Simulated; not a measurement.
# Os (Osmium): the cost of one run

Computed with an electronic-structure code (DFT r²SCAN, frozen-core PAW, scalar-relativistic unless said, unless a step's input says otherwise).

3 further runs of the same task are left out: 3 that didn't finish. Runs told in other sessions of the task aren't counted.

## (1) The structure to begin with

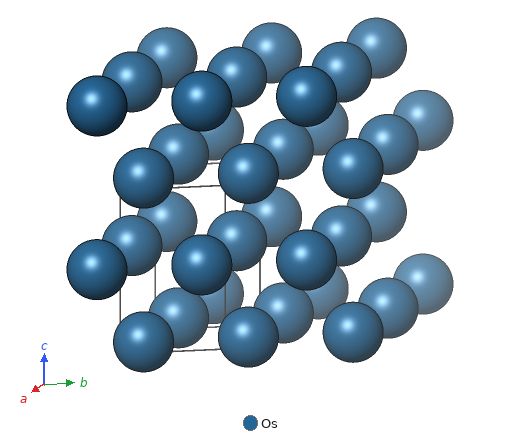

Start, viewed slightly off an axis; osmium blue. 3×3×2 cells are drawn.

Structure file:

```cif
data_structure
_symmetry_space_group_name_H-M 'P6_3/mmc'
_symmetry_Int_Tables_number 194
_cell_length_a 2.7341
_cell_length_b 2.7341
_cell_length_c 4.3197
_cell_angle_alpha 90.000
_cell_angle_beta 90.000
_cell_angle_gamma 120.000
_cell_volume 27.96
loop_
_atom_site_label
_atom_site_type_symbol
_atom_site_symmetry_multiplicity
_atom_site_Wyckoff_symbol
_atom_site_fract_x
_atom_site_fract_y
_atom_site_fract_z
_atom_site_occupancy
Os1 Os 2 c 0.33333 0.66667 0.25000 1
```

Cartesian axes are those of the input's lattice vectors. The structure goes back to a database entry.

## (2) Cell and atoms relaxed, PAW

Input file input.yaml:

```yaml
crystal:
  lattice:
    - [2.73410000001, 0.0, 0.0]
    - [-1.36705, 2.36780005649, 0.0]
    - [0.0, 0.0, 4.3197]
  atoms:
    - { symbol: Os, position: [0.333333333333, 0.666666666667, 0.25] }
    - { symbol: Os, position: [0.666666666667, 0.333333333333, 0.75] }
kpoints:
  mp_grid: { grid: [20, 20, 12] }
scf:
  occupations: { method: fermi_dirac, width: 0.08 }
hamiltonian:
  xc: r2scan
  pseudopotentials: { kind: paw }
relax:
  f_tol: 0.002
  max_steps: 80
  cell: {}
output:
  forces: true
  stress: true
```

On the command line:

```
dft run input.yaml --threads 1 --pin off --max-ram 2560MiB --backend cpu --events-out ev --progress --plain --runs-dir out
```

Q: Estimate wall time and peak memory on 1 thread of Arm Neoverse V2, shared host.

About 53 s, with a peak of 0.5 GiB.
